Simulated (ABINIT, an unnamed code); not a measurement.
# Excitons of AlHO2 (Pnnm) on ever denser meshes, part 3 of 3

Aim: the absorption spectrum of AlHO2 (Pnnm) with electron-hole interaction, and what each part of the kernel does.

ABINIT 10.8.3 and the unnamed code; LDA and many-body steps on it, plane waves. Known limits of the many-body steps: not at the basis limit; coarse k mesh; bindings not settled in the k mesh.

So far. Step 12 (Empty states on the mesh, 4×4×6 mesh, 36 bands): On this mesh the gap is 6.118 eV.

### Step 13. Denser, shifted k mesh (4×4×6)

This step: Bethe-Salpeter equation on LDA with a scissors shift, plane waves, norm-conserving pseudopotentials.

File run.abi:

```
acell 3*1.0 Angstrom
rprim 
  4.186247000000 0.000000000000 0.000000000000
  0.000000000000 4.734166000000 0.000000000000
  0.000000000000 0.000000000000 2.862746000000
ntypat 3
znucl 13 1 8
natom 8
typat 1 1 2 2 3 3 3 3
xred 
  0.500000000000 0.500000000000 0.500000000000
  0.000000000000 -0.000000000000 0.000000000000
  0.500000000000 -0.000000000000 0.500000000000
  0.000000000000 0.500000000000 0.000000000000
  0.739083000000 0.145168000000 0.500000000000
  0.260917000000 0.854832000000 0.500000000000
  0.760917000000 0.645168000000 0.000000000000
  0.239083000000 0.354832000000 0.000000000000
pp_dirpath "pseudos"
pseudos "Al.upf, H.upf, O.upf"
ecut 36
ngkpt 4 4 6
nshiftk 1
shiftk 0.11 0.21 0.31
kptopt 3
chksymbreak 0
istwfk *1
occopt 1
irdwfk 1
optdriver 99
bs_calctype 1
mbpt_sciss 2.458 eV
bs_loband 7
nband 22
bs_exchange_term 1
bs_coulomb_term 21
bs_coupling 0
bs_algorithm 2
bs_freq_mesh 0 15 0.1 eV
zcut 0.15 eV
ecuteps 3
ecutwfn 18
inclvkb 2
mdf_epsinf 3.27
irdden 1
bs_haydock_niter 300
bs_haydock_tol -0.02 0
indata_prefix "in"
outdata_prefix "out"
tmpdata_prefix "tmp"
```

Launch:

```console
> OMP_NUM_THREADS=1 mpirun -n 4 abinit run.abi > log
```

Numbers of over 12 decimals in the logs are rounded to 6 here.

Output:

```text
.Version 10.8.3 of ABINIT. v10.8.2 released Aug 2026.

 Symmetries : space group Pn n m (# 58); Bravais oP (primitive ortho.)
[... echo of the input left out ...]
== DATASET  1 ==================================================================
-   mpi_nproc: 4, omp_nthreads: 1 (-1 if OMP is not activated)

--- !DatasetInfo
iteration_state: {dtset: 1, }
dimensions: {natom: 8, nkpt: 96, mband: 22, nsppol: 1, nspinor: 1, nspden: 1, mpw: 1417, }
cutoff_energies: {ecut:  18.0, pawecutdg:  -1.0, }
[...]
0.1000   2.5447   0.0004   2.2645   0.0002   2.5561   0.0004
   0.2000   2.5451   0.0008   2.2648   0.0004   2.5565   0.0008
[...]
0.8000   2.5531   0.0033   2.2690   0.0017   2.5647   0.0033
   0.9000   2.5554   0.0037   2.2702   0.0019   2.5670   0.0037

== END DATASET(S) ==============================================================
================================================================================

 -outvars: echo values of variables after computation  --------
           etotal      0.0000000000E+00
            nband          22
             nkpt          96
          spgroup          58
 [... the other variables as echoed above ...]

 Calculation completed.
```

This step gave:

- direct gap of the transition levels: 8.577 eV
- transitions in the window: 5760
- Coulomb term of one mesh cell: 0.7102 eV

The ε₂ has structure finer than the step of the table below, so its rows give means over 0.5 eV, whole bins alone (the curve runs from 0 to 15 eV). Peaks (eV: height): BSE 7.80: 2.34, 8.40: 3.26, 9.20: 3.58, 11.00: 5.31; no electron-hole interaction 14.00: 5.56; Kohn-Sham, no shift 11.50: 5.58, 13.10: 5.03.

Mean over the three Cartesian directions of q; broadening 0.15 eV; transition window only. Limits: finite bands, cutoff and mesh; coarse k mesh; exciton not shown settled in the k mesh. Table of ε₂ by photon energy; means over each step:

| photon energy (eV) | BSE | no electron-hole interaction | Kohn-Sham, no shift |
| --- | --- | --- | --- |
| 0.5 | 0.00205 | 0.00106 | 0.00201 |
| 1.0 | 0.00414 | 0.00214 | 0.00411 |
| 1.5 | 0.00639 | 0.00324 | 0.00633 |
| 2.0 | 0.00884 | 0.00442 | 0.00879 |
| 2.5 | 0.0116 | 0.00569 | 0.0116 |
| 3.0 | 0.0148 | 0.00709 | 0.0149 |
| 3.5 | 0.0187 | 0.00864 | 0.0190 |
| 4.0 | 0.0235 | 0.0104 | 0.0244 |
| 4.5 | 0.0297 | 0.0125 | 0.0321 |
| 5.0 | 0.0380 | 0.0150 | 0.0447 |
| 5.5 | 0.0501 | 0.0181 | 0.0758 |
| 6.0 | 0.0692 | 0.0220 | 0.277 |
| 6.5 | 0.104 | 0.0273 | 0.447 |
| 7.0 | 0.192 | 0.0351 | 0.622 |
| 7.5 | 0.782 | 0.0483 | 0.903 |
| 8.0 | 1.91 | 0.0830 | 1.23 |
| 8.5 | 2.76 | 0.300 | 1.13 |
| 9.0 | 3.12 | 0.470 | 1.67 |
| 9.5 | 2.94 | 0.631 | 2.38 |
| 10.0 | 2.93 | 0.940 | 3.23 |
| 10.5 | 4.83 | 1.23 | 3.96 |
| 11.0 | 5.02 | 1.15 | 4.96 |
| 11.5 | 4.47 | 1.73 | 5.39 |
| 12.0 | 3.91 | 2.46 | 4.35 |
| 12.5 | 3.22 | 3.29 | 4.50 |
| 13.0 | 2.73 | 4.02 | 4.87 |
| 13.5 | 2.49 | 5.05 | 3.66 |
| 14.0 | 2.70 | 5.34 | 2.90 |
| 14.5 | 2.48 | 4.30 | 2.37 |

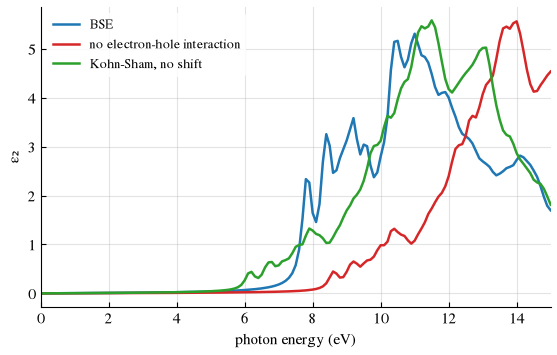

ε₂ against photon energy.

### Step 14. First band above the last

Changes to run.abi since step 13:

```diff
@@ -21,6 +21,6 @@
 ecut 36
-ngkpt 4 4 6
+ngkpt 2 2 4
 nshiftk 1
-shiftk 0.11 0.21 0.31
-kptopt 3
+shiftk 0 0 0
+kptopt 1
 chksymbreak 0
@@ -32,17 +32,14 @@
 mbpt_sciss 2.458 eV
-bs_loband 7
-nband 22
+bs_loband 19
+nband 18
 bs_exchange_term 1
-bs_coulomb_term 21
+bs_coulomb_term 11
 bs_coupling 0
-bs_algorithm 2
-bs_freq_mesh 0 15 0.1 eV
+bs_algorithm 1
+bs_freq_mesh 0 11 0.1 eV
 zcut 0.15 eV
-ecuteps 3
+ecuteps 3.6
 ecutwfn 18
 inclvkb 2
-mdf_epsinf 3.27
-irdden 1
-bs_haydock_niter 300
-bs_haydock_tol -0.02 0
+irdscr 1
 indata_prefix "in"
```

Output:

```text
.Version 10.8.3 of ABINIT. v10.8.2 released Aug 2026.

 Symmetries : space group Pn n m (# 58); Bravais oP (primitive ortho.)
================================================================================
 Values of the parameters that define the memory need of the present run
     intxc =       0    ionmov =       0      iscf =       7    lmnmax =       6
     lnmax =       6     mgfft =      36  mpssoang =       3    mqgrid =    3001
     natom =       8  nloc_mem =       1    nspden =       1   nspinor =       1
    nsppol =       1      nsym =       8    n1xccc =    2501    ntypat =       3
    occopt =       1   xclevel =       1
-    mband =          18        mffmem =           1         mkmem =           3
       mpw =        1422          nfft =       27648          nkpt =          12
================================================================================
  Rough estimation (10% accuracy) of disk space for files :
================================================================================

--------------------------------------------------------------------------------
------------- Echo of variables that govern the present computation ------------
--------------------------------------------------------------------------------
 -outvars: echo values of preprocessed input variables --------
            acell      1.8897261259E+00  1.8897261259E+00  1.8897261259E+00 Bohr

     bs_algorithm           1
     bs_freq_mesh      0.00000000E+00  4.04242544E-01  3.67493222E-03 Hartree
        bs_loband          19
      chksymbreak           0
             ecut      1.80000000E+01 Hartree
          ecuteps      3.60000000E+00 Hartree
          ecutwfn      1.80000000E+01 Hartree
-          fftalg         312
           irdscr           1
[...]
Together with  8 symmetry operations and time-reversal symmetry
 yields    16 points in the full Brillouin Zone.

 vcoul_init : cutoff-mode = AUXILIARY_FUNCTION
 q-points for optical limit:   1
     1)      0.000010    0.000020    0.000030
 setmesh: FFT mesh size selected  =    30x   32x   24
          total number of points  =        23040

 ==== Fundamental parameters for the solution of the Bethe-Salpeter equation: ====
 Algorithm: Direct diagonalization.
 Dimension of the v, W matrices,  npweps  = 125
 Cutoff for the wavefunctions,    npwwfn  = 1401
 Number of k-points in the IBZ,   nkibz   = 12
 Highest empty band included,     nband   = 18
 === Spin UP ===
 Number of resonant transitions          0
 Lowest occupied state                   19
 Highest occupied state                  16
 Lowest unoccupied state                 17
 Highest unoccupied state                18
 Minimum frequency [eV]           Emin    =   0.00
 Maximum frequency [eV]           Emax    =  11.00
 Frequency step [eV]              dE      =   0.10
 Lorentzian broadening [eV]       eta     =   0.15
 RPA L0 with KS energies and KS wavefunctions
 Scissors operator energy [eV] =          2.46
 Local fields effects (v term) included
 Excitonic effects (W term) included
 Full W_GG' included
 W is read from an external SCR file
 Resonant-only calculation (Hermitian case)

 Calculating epsilon_Macro(q-->0,w), along the following directions:
 q = (  1.259053  0.000000  0.000000) [r.l.u.]
 q = (  0.000000  1.423844  0.000000) [r.l.u.]
 q = (  0.000000  0.000000  0.860997) [r.l.u.]
 q = (  1.259053  0.000000  0.000000) [r.l.u.]
 q = (  0.000000  1.423844  0.000000) [r.l.u.]
 q = (  0.000000  0.000000  0.860997) [r.l.u.]
 Number of electrons calculated from density =   31.9613; Expected =   32.0000
 average of density, n =  0.083479
 r_s =    1.4194
 omega_plasma =   27.8704 [eV]

. Writing resonant excitonic Hamiltonian on file out_BSR; file size=   0.00 [Gb].

--- !ERROR
message: |
    Wrong number of transitions: my_hsize= 0

--- !ERROR
message: |
    Wrong number of transitions: my_hsize= 0

--- from the log ---
Wrong number of transitions: my_hsize= 0
```

The run stopped with an error.

The program's words: Wrong number of transitions: my_hsize= 0

The fault put into this input: a window without a filled band.

### Step 15. The runs together

| run | mesh | transitions | broadening (eV) | direct gap (eV) | lowest state (eV) | binding (eV) | mesh cell's term (eV) | tallest peak (eV) | height |
| --- | --- | --- | --- | --- | --- | --- | --- | --- | --- |
| excitons | 2×2×4 | 960 | 0.15 | 8.358 | 7.049 | 1.309 | 1.370 | 11.20 | 6.63 |
| triplet (no exchange term) | 2×2×4 | 256 | 0.15 | 8.358 | 7.043 | 1.315 | 1.370 | - | - |
| beyond Tamm-Dancoff | 2×2×4 | 256 | 0.15 | 8.358 | 7.070 | 1.288 | 1.370 | 10.10 | 3.31 |
| model screening | 2×2×4 | 960 | 0.15 | 8.358 | - | - | 1.290 | 11.30 | 6.74 |
| denser, shifted k mesh (4×4×4) | 4×4×4 | 3840 | 0.15 | 8.739 | - | - | 0.813 | 10.70 | 6.18 |
| denser, shifted k mesh (4×4×6) | 4×4×6 | 5760 | 0.15 | 8.577 | - | - | 0.710 | 11.00 | 5.31 |

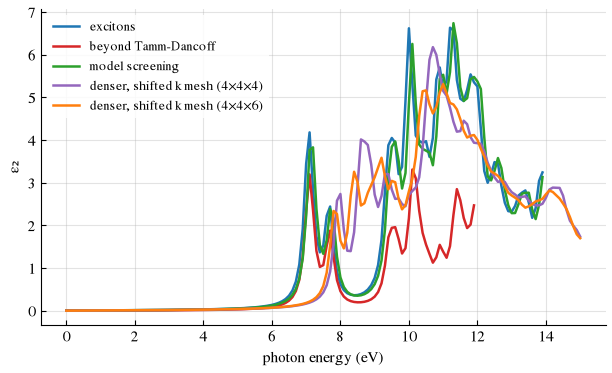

The spectra of the runs.

### Step 16. Results

| Property | Result |
| --- | --- |
| excitons | lowest state 7.049 eV (not settled in the k mesh) |
| triplet (no exchange term) | lowest state 7.043 eV (not settled in the k mesh) |
| beyond Tamm-Dancoff | lowest state 7.070 eV (not settled in the k mesh) |
| model screening | tallest peak 11.3 eV |
| denser, shifted k mesh (4×4×4) | tallest peak 10.7 eV |
| denser, shifted k mesh (4×4×6) | tallest peak 11.0 eV |

**Reading.** On the 2×2×4 mesh the lowest exciton lies at 7.049 eV, 1.309 eV below the direct gap; one cell of the mesh carries a screened Coulomb term of 1.37 eV by a cubic estimate, rough for this lattice, so this binding is not shown settled. Triplet (no exchange term), against «excitons (2×2×4)»: the lowest state stays within 0.01 eV (keys changed: bs_loband, nband, bs_exchange_term and bs_freq_mesh). Triplets are dark. Beyond Tamm-Dancoff, against «excitons (2×2×4)»: the lowest state moves by +0.021 eV (keys changed: bs_loband, nband, bs_coupling and bs_freq_mesh). Model screening, against «excitons (2×2×4)»: the tallest peak goes from 11.20 eV to 11.30 eV (keys changed: bs_coulomb_term, bs_algorithm, irdscr, mdf_epsinf, irdden, bs_haydock_niter and bs_haydock_tol). Denser, shifted k mesh (4×4×4), against «model screening (2×2×4)»: the tallest peak goes from 11.30 eV to 10.70 eV (keys changed: ngkpt, shiftk, kptopt, bs_freq_mesh and ecuteps). Denser, shifted k mesh (4×4×6), against «denser, shifted k mesh (4×4×4)»: the tallest peak goes from 10.70 eV to 11.00 eV (keys changed: ngkpt). For «beyond Tamm-Dancoff» the program prints the energy to 0.01 eV alone, so further digits and smaller shifts mean nothing. A rigid shift treats all transitions alike. In the G0W0 table the openings from the upper filled bands to the empty bands at the same k run from +2.46 to +2.76 eV (median +2.61), where the shift is +2.46 eV, so peaks stand off by such differences. Lines within a few meV of each other can be one level split by numerical noise, or distinct levels. Screening is static and electronic alone, and only transitions inside the band window count. The 2×2×4 mesh is coarse for this cell, which bears on the long-range parts of exchange and screening.

[Paths, hosts, dates, memory and timing lines, banners, echoed tables and standing remarks are left out of the program output.]

[Logs are printed without paths, hosts, clocks, repeated set-up lines and the standing remarks that a program may print on its own settings, such as how far it seeks lower states.]

[Runs of the session that timed out or met a known fault of the program may be left out.]

[Hosts, paths, dates, database ids (printed as entryN), source tags and the programs' standing remarks are cut or masked in the printed files.]

[G0W0 gaps are taken among the corrected bands and points alone; a level outside them can change the order at an edge.]

[Where the unnamed code stands beside ABINIT at settings called matched, ABINIT's density can come from a denser mesh and the files from another edition; pairs whose starting gaps differed by over 0.03 eV were left out, so agreement reads better than it is.]
